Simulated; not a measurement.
# Which axis? Three views of KIO₃

KIO₃ (space group R3m, No. 160), a = 6.168 Å and c = 7.836 Å. The picture shows the structure after relaxing cell and atoms with PBEsol.

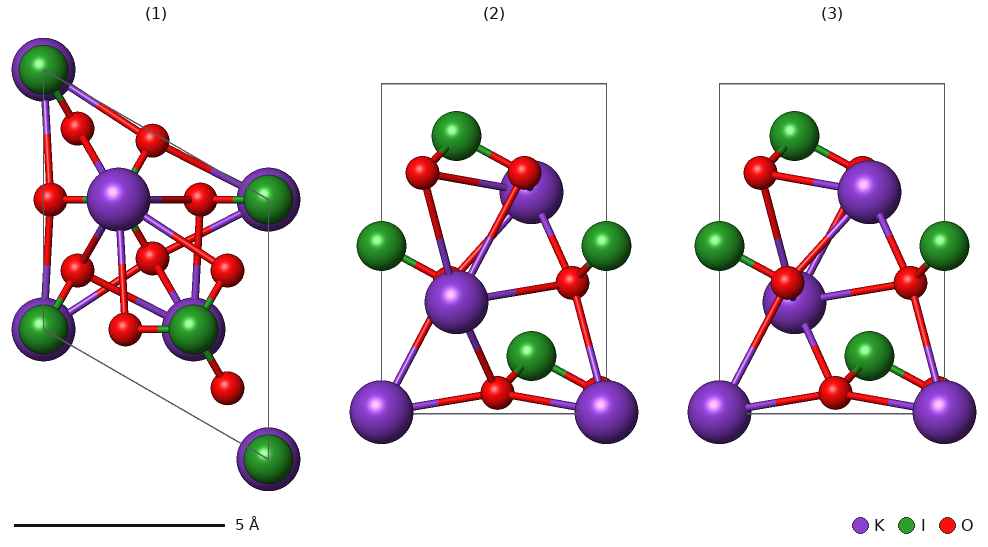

**Which panel looks down c?** Panel (1). Down c the outline of a hexagonal cell is a rhombus with angles of 60° and 120°, 6.17 Å on a side. The other two show rectangles of 5.34 by 7.84 Å, since a and b make an angle of 120° and so one of them is seen foreshortened.

Atoms that lie behind one another merge in such a view: the 21 balls drawn show at 14 places down a, 14 places down b and 15 places down c.

The structure is taken as given: this run doesn't tell whether it is the form that the compound takes at room conditions.

The run (cell relaxation, PBEsol, KIO3, 5 atoms, k-mesh 6×6×6, cutoff 420 eV) took 4.4 s on 4 threads of AMD EPYC 9R45 (Zen 5), shared host.
